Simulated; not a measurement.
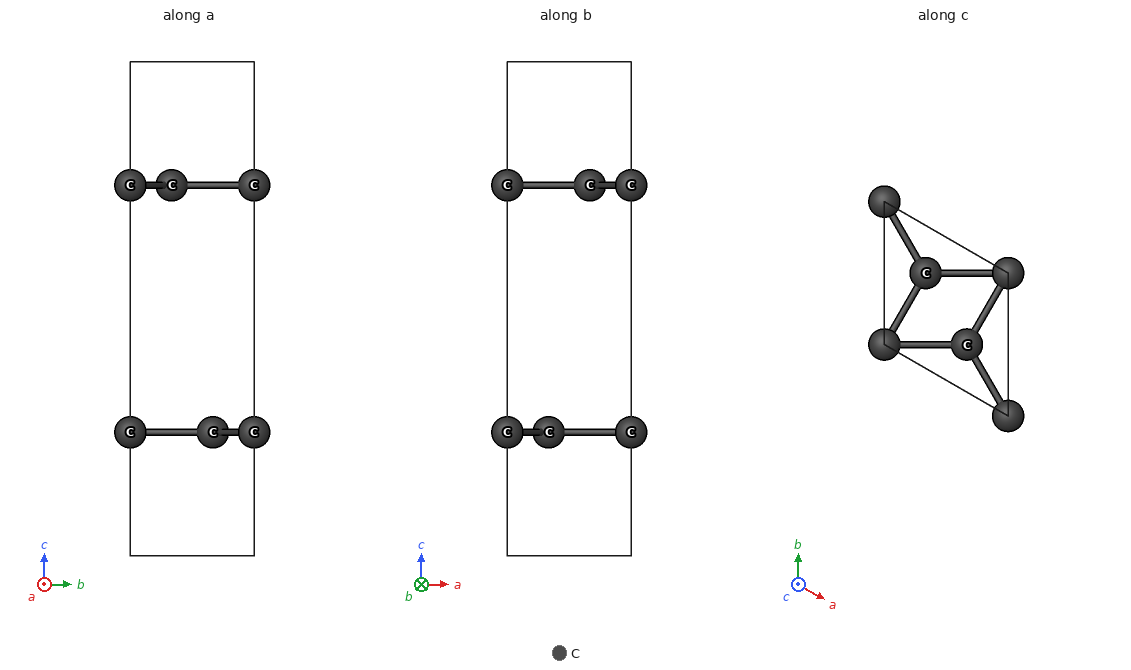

The image is a ball-and-stick drawing of a crystal, viewed along the a axis, along the b axis and along the c axis. Atoms at the boundary of the conventional unit cell (the box) are drawn once for each face, edge or corner they touch.

Size of the cell: a = 2.47 Å, b = 2.47 Å, c = 8.53 Å, α = 90.00°, β = 90.00°, γ = 120.00°.

The composition is C.

Which of the 230 space groups is it?

P6_3/mmc (No. 194), with C on 2b and C on 2c.

To which atoms is each C bonded?

Three C in a trigonal planar arrangement at about 1.4 Å.

What kind of network do the bonds form?

The bonds build C layers parallel to (001).

The cell started as a structure as deposited in the Crystallography Open Database. Earlier steps of the study may have refined or changed the cell and positions. A calculation with the program used it as input.
